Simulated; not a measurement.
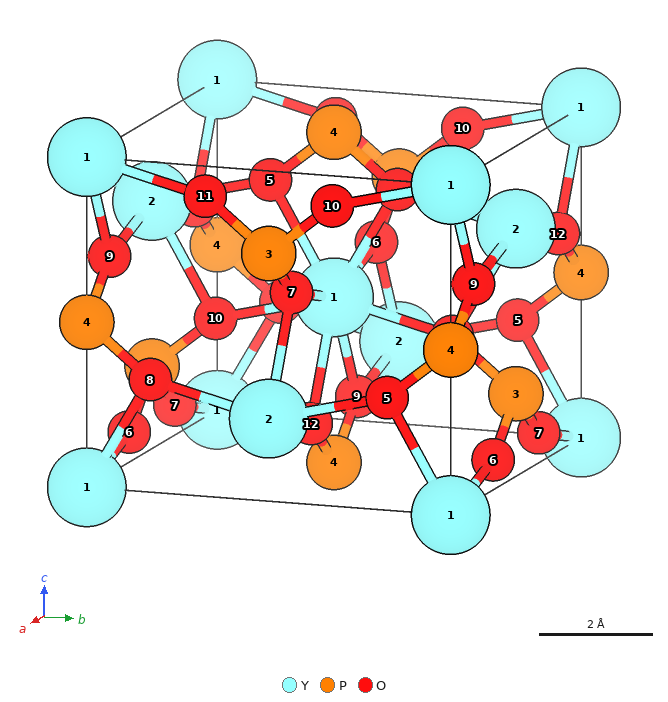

**Figure 1.** The structure (ball-and-stick view of the cell 2 times as large as that of the calculation, set on its symmetry axes, seen slightly off an axis; atoms are numbered from 1 in the order of the input).

**Run report: YPO₄, single-point calculation**

- system: YPO₄ (12 atoms in the cell)
- method: DFT PBE, scalar-relativistic, plane waves, PAW, no spin polarisation

The structure derives from a Materials Project entry. Figures and captions count atoms from 1; the log counts them from 0 in places.

The input:
```yaml
crystal:
  lattice:
    - [-3.4449219363, 3.4449219363, 3.0118727422]
    - [3.4449219363, -3.4449219363, 3.0118727422]
    - [3.4449219363, 3.4449219363, -3.0118727422]
  atoms:
    - { symbol: "Y", position: [0.0, 0.0, 0.0] }
    - { symbol: "Y", position: [0.75, 0.25, 0.5] }
    - { symbol: P, position: [0.25, 0.75, 0.5] }
    - { symbol: P, position: [0.5, 0.5, 0.0] }
    - { symbol: O, position: [0.1664078, 0.34105498, 0.82535282] }
    - { symbol: O, position: [0.09105498, 0.76570216, 0.67464718] }
    - { symbol: O, position: [0.09105498, 0.4164078, 0.32535282] }
    - { symbol: O, position: [0.51570216, 0.34105498, 0.17464718] }
    - { symbol: O, position: [0.65894502, 0.48429784, 0.82535282] }
    - { symbol: O, position: [0.5835922, 0.90894502, 0.67464718] }
    - { symbol: O, position: [0.23429784, 0.90894502, 0.32535282] }
    - { symbol: O, position: [0.65894502, 0.8335922, 0.17464718] }
basis:
  ecutwfc: 420
kpoints:
  mp_grid: { grid: [4, 4, 4] }
hamiltonian:
  xc: pbe
scf:
  occupations: { method: gaussian, width: 0.1 }
output:
  forces: true
  stress: true
  eigenvalues: true
```

Run on 8 threads of Arm Neoverse V1, 24 GiB of memory available, shared host.

Launched with:
```bash
dft run input.yaml --threads 8 --pin off --max-ram 14336MiB --backend cpu --events-out ev --progress --plain --runs-dir out
```

What the program printed:
```
Engine: dft, aarch64-unknown-linux-gnu
Pseudopotentials: kind: paw
Pseudopotential: Y, paw, valence charge 11, recommended cutoff 420 eV (normal), Y.paw
Pseudopotential: P, paw, valence charge 5, recommended cutoff 420 eV (normal), P.paw
Pseudopotential: O, paw, valence charge 6, recommended cutoff 420 eV (normal), O.paw
Functional definition: PBE
  parameter kappa = 0.804
  parameter beta = 0.06672455060314922
  exchange = pbe_x(kappa = kappa, mu = beta*pi^2/3)
  correlation = pbe_c(beta = beta)
Crystal: 12 atoms, lattice volume = 142.973 Å³
Basis set: ecut = 420 eV, 2783 PW (Γ), exchange–correlation on 80×80×80 points (8 copies of the dense FFT grid, shifted against one another)
Bands: 52, of which v1, the nominal top of the filled ones, is band 40 counted from 1 (39 counted from 0)
Symmetry: 16 space group operations
Space group: I41/amd (ITA 141), of the structure as read, at distance tolerance 5.2e-5 Å
k-points: 13 of 64
Non-local potential: Y, projectors of the file, l = 0: 3, l = 1: 2, l = 2: 2, l = 3: 1
Non-local potential: P, projectors of the file, l = 0: 2, l = 1: 2, l = 2: 2
Non-local potential: O, projectors of the file, l = 0: 2, l = 1: 2, l = 2: 1
PAW form: soft (Blöchl's): semilocal exchange-correlation on the pseudo side does not see the compensation charge
PAW one-centre angular grid: Y, 590 points (default); XC on 64 Gauss nodes
PAW one-centre angular grid: P, 110 points (default); XC on 64 Gauss nodes
PAW one-centre angular grid: O, 110 points (default); XC on 64 Gauss nodes
Initial density: superposition of atomic densities (neutral atoms: chi_scale 0, normalization atom), corrected by the library's trained network
Initial wavefunctions: pseudopotential atomic-orbital guess
Functional: x = pbe(κ = 0.804, μ = 0.2195149727645171), c = pbe(β = 0.06672455060314922)
SCF iter   1: F=—  HF=-13764.567875 eV  |F-HF|=—  |Δ(HF+E_count)|=         —  Δρ=1.69e-3  dr2=2.15e-3  ethr=1.77e-3  ⟨swp⟩=8.8  Hψ=3538  notcnv=0
preconditioner: auto → Resta (q_TF=auto, 2.477 Å⁻¹)  ε∞=3.6  [insulator: Δε(μ)=6.020 eV  Ē_g=16.755 eV  σ=0.100 eV  W_gap=1.00  n_scr=42 (ndim 8)  ℏωp=27.1 eV  f_vac=0.038  D(μ)=0.00/eV (n_scr^D=0)  ε∞_Penn≈3.6]
SCF iter   2: F=—  HF=-13764.569722 eV  |F-HF|=—  |Δ(HF+E_count)|=   1.85e-3  Δρ=8.90e-4  dr2=6.17e-4  ethr=2.69e-6  ⟨swp⟩=2.8  Hψ=1313  notcnv=0  defer=4
SCF iter   3: F=—  HF=-13764.570738 eV  |F-HF|=—  |Δ(HF+E_count)|=   1.02e-3  Δρ=1.98e-4  dr2=5.36e-5  ethr=7.71e-7  ⟨swp⟩=2.7  Hψ=1128  notcnv=0  defer=1
automatic band count: iteration 3 solves 49 bands in place of 52: the levels show a gap, and the empty bands left out lie too high to hold charge; the band table lists the bands solved (type scf.n_extra_bands for more)
SCF iter   4: F=—  HF=-13764.570782 eV  |F-HF|=—  |Δ(HF+E_count)|=   4.36e-5  Δρ=7.24e-5  dr2=5.62e-6  ethr=6.70e-8  ⟨swp⟩=2.1  Hψ=952  notcnv=0  defer=1
SCF iter   5: F=—  HF=-13764.570786 eV  |F-HF|=—  |Δ(HF+E_count)|=   3.97e-6  Δρ=3.47e-5  dr2=1.77e-6  ethr=7.02e-9  ⟨swp⟩=2.0  Hψ=1120  notcnv=0  defer=1
SCF iter   6: F=-13764.570786 eV  HF=-13764.570786 eV  |F-HF|=4.03e-8  |Δ(HF+E_count)|=   3.40e-7  Δρ=6.14e-6  dr2=5.00e-8  ethr=1.25e-10  ⟨swp⟩=10.2  Hψ=3419  notcnv=0
SCF 1 converged in 6 iterations: F = -13764.570786 eV  dr2 = 5.00e-8
  greatest PAW one-centre occupation: 0.994 electrons in one spin orbital (limit 2), on the Y atom at site 1 (counted from 0), in its partial waves of l = 0
```

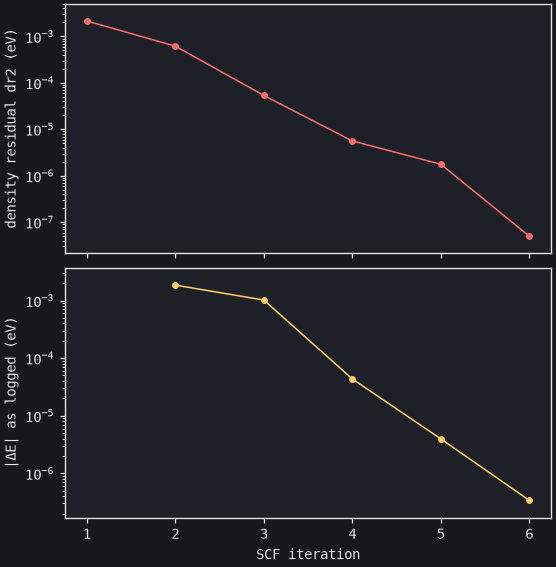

**Figure 2.** Convergence of the self-consistent field: density residual dr2 and size of the energy change against the SCF iteration. The residual falls at every step.

```
SCF converged after 6 iterations
Free energy (F): -13764.570786 eV
Harris-Foulkes:  -13764.570786 eV  (|F-HF|=4.03e-8)
Internal energy: -13764.570786 eV  (E = F + TS)
E sigma→0 (E₀):  -13764.570786 eV
Fermi energy:    9.801191 eV
--- Per-component energies (eV) ---
  E_band       = -293.455525
  E_kinetic    = 2196.228944
  E_local      = -4255.858927  (includes V_loc(G=0)·N_el)
  E_nonlocal   = 544.065544
  E_hartree    = 1461.710709
  E_xc         = -1072.055570
  E_vxc        = -1288.803684  (∫ρ·V_xc dr)
  E_paw        = -8058.292375  (= ΣΔE_a)
  E_vpaw       = -412.530507  (= ΣTr[D̂ρ^β])
  E_aug_tail   = 0.020255  (compensation charges beyond the density's cutoff)
  E_ewald      = -4580.389364
  E_smearing   = -0.000000  (= −TS)
  E_closure    = -0.000000  (closes the sum)
  Σ components = -13764.570786   (vs F -13764.570786, Δ=0.00e0)
--- Forces (eV/Å), atoms counted from 1 ---
  atom   1  Y      0.00000000     0.00000000     0.00000000
  atom   2  Y      0.00000000    -0.00000000     0.00000000
  atom   3  P      0.00000000    -0.00000000     0.00000000
  atom   4  P      0.00000000     0.00000000     0.00000000
  atom   5  O      0.00000000    -0.54997987    -0.44198636
  atom   6  O      0.54997987     0.00000000    -0.44198636
  atom   7  O     -0.54997987    -0.00000000    -0.44198636
  atom   8  O     -0.00000000     0.54997987    -0.44198636
  atom   9  O     -0.54997987    -0.00000000     0.44198636
  atom  10  O      0.00000000     0.54997987     0.44198636
  atom  11  O      0.00000000    -0.54997987     0.44198636
  atom  12  O      0.54997987     0.00000000     0.44198636
  max |Σ_I F_I| component: 1.13e-16 eV/Å
--- Stress (GPa, compression-positive) ---
        5.857201       0.000000       0.000000
        0.000000       5.857201       0.000000
        0.000000       0.000000       6.294916
  P = ⅓ Tr σ = 6.0031 GPa (60.031 kbar)
--- Band table (eV; the first three rows and the last of 13) ---
  k-point 0: bands = ["-33.1133", "-33.0778", "-13.7953", "-13.6944", "-13.6944", "-13.6427", "-13.5007", "-13.2152", "-13.1592", "-13.1592", "-10.6597", "-10.5573", "-10.5573", "-10.3237", "-10.1215", "-10.1215", "-1.2824", "-0.2535", "0.9982", "1.4020", "1.4020", "1.8239", "2.3250", "2.3250", "2.9522", "3.2601", "3.9094", "3.9767", "4.1508", "4.1508", "5.3529", "5.3529", "5.5229", "5.6554", "6.0495", "6.0495", "6.2941", "6.2941", "6.3010", "6.8023", "13.0049", "13.0330", "13.8059", "14.1375", "14.1454", "14.1454", "14.2287", "14.2287", "14.7913"]
  k-point 1: bands = ["-33.1081", "-33.0830", "-13.8759", "-13.8490", "-13.8358", "-13.6537", "-13.4883", "-13.1124", "-12.9624", "-12.8700", "-10.6888", "-10.6514", "-10.4382", "-10.3991", "-10.3111", "-10.1696", "-0.9335", "-0.1347", "1.2674", "1.3174", "1.3440", "2.0034", "2.0225", "2.0817", "3.1641", "3.4757", "3.7676", "4.0538", "4.2242", "4.2318", "5.0179", "5.2902", "5.3926", "5.4961", "5.8921", "5.9353", "6.2236", "6.2480", "6.3007", "6.6232", "12.8024", "13.3522", "13.6087", "13.9206", "14.0260", "14.1323", "14.2280", "14.7255", "15.1601"]
  k-point 2: bands = ["-33.0955", "-33.0955", "-13.9495", "-13.9495", "-13.8335", "-13.8335", "-13.2241", "-13.2241", "-12.6995", "-12.6995", "-10.6346", "-10.6346", "-10.5763", "-10.5763", "-10.2861", "-10.2861", "-0.2724", "-0.2724", "1.4769", "1.4769", "1.5212", "1.5212", "1.8657", "1.8657", "3.4278", "3.4278", "4.1277", "4.1277", "4.3412", "4.3412", "4.8262", "4.8262", "5.1371", "5.1371", "6.0486", "6.0486", "6.0633", "6.0633", "6.3488", "6.3488", "12.8632", "12.8632", "13.8881", "13.8881", "13.9052", "13.9052", "15.2207", "15.2207", "15.7171"]
  k-point 12: bands = ["-33.0955", "-33.0955", "-13.7697", "-13.7697", "-13.7360", "-13.7360", "-13.2938", "-13.2938", "-13.1358", "-13.1358", "-10.5172", "-10.5172", "-10.4941", "-10.4941", "-10.1698", "-10.1698", "-0.7577", "-0.7577", "1.3991", "1.3991", "1.7452", "1.7452", "2.2428", "2.2428", "3.4187", "3.4187", "3.8663", "3.8663", "4.7054", "4.7054", "4.9015", "4.9015", "5.5123", "5.5123", "5.7553", "5.7553", "5.7898", "5.7898", "6.1244", "6.1244", "13.5725", "13.5725", "14.0919", "14.0919", "14.3507", "14.3507", "14.4751", "14.4751", "14.6867"]
```

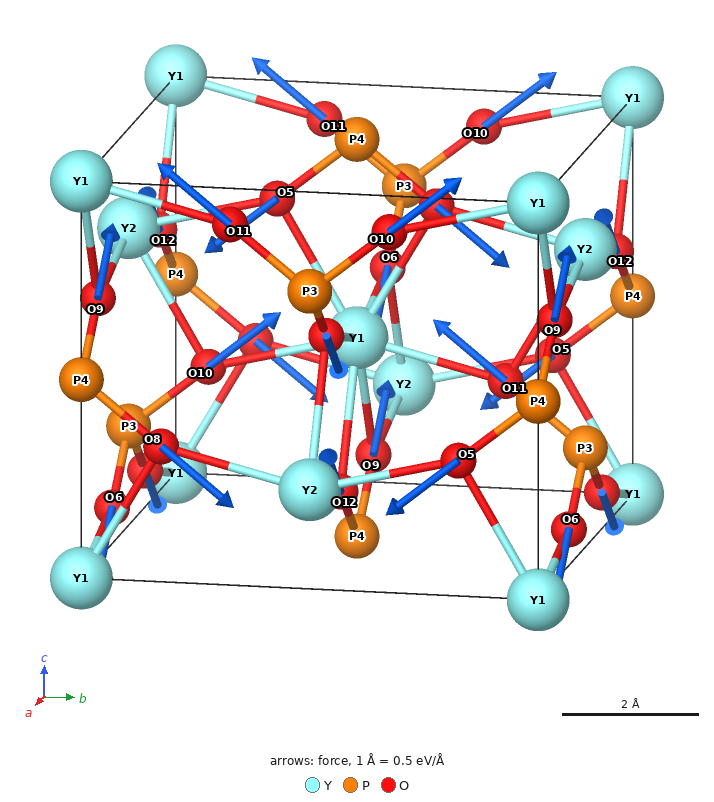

**Figure 3.** Forces on the atoms as blue arrows (ball-and-stick view of the cell 2 times as large as that of the calculation, set on its symmetry axes, seen slightly off an axis; atoms are numbered from 1 in the order of the input). The largest act on all 8 O atoms (0.71 eV/Å). The geometry is not a stationary point of this energy.

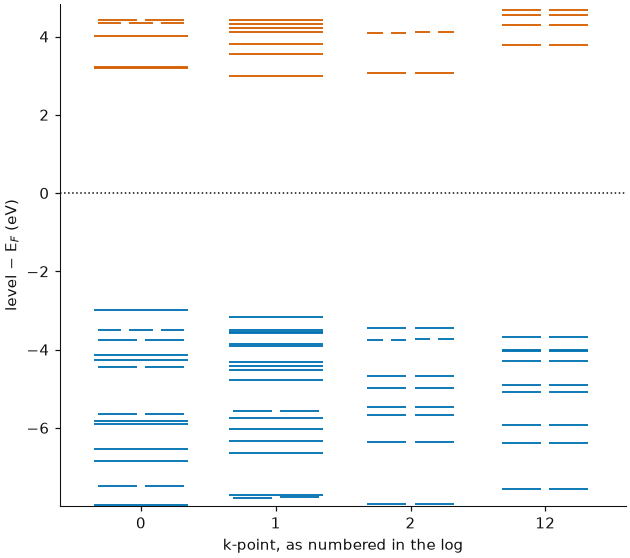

**Figure 4.** Kohn–Sham levels near the Fermi level (dotted) at the few k-points that the log prints; levels within 0.02 eV of each other stand side by side. Among these points the highest filled and lowest empty levels are 6.00 eV apart, which is the gap on the mesh.

Results in brief:

| quantity | value |
| --- | --- |
| outcome | converged |
| space group (tolerance 0.01 Å) | I4₁/amd (141) |
| electrons treated | 80 |
| free energy | −13764.5708 eV |
| Fermi energy | 9.801 eV |
| gap on the k-point mesh | 6.00 eV |
| pressure | 6.00 GPa |
| largest force (length of the vector) | 0.706 eV/Å |
| wall time | 1.2 s (CPU time 8 s) |
| peak memory | 0.67 GiB |

Remarks:

The cell is under a pressure of 6.0 GPa at this level, so it is not at its equilibrium volume.
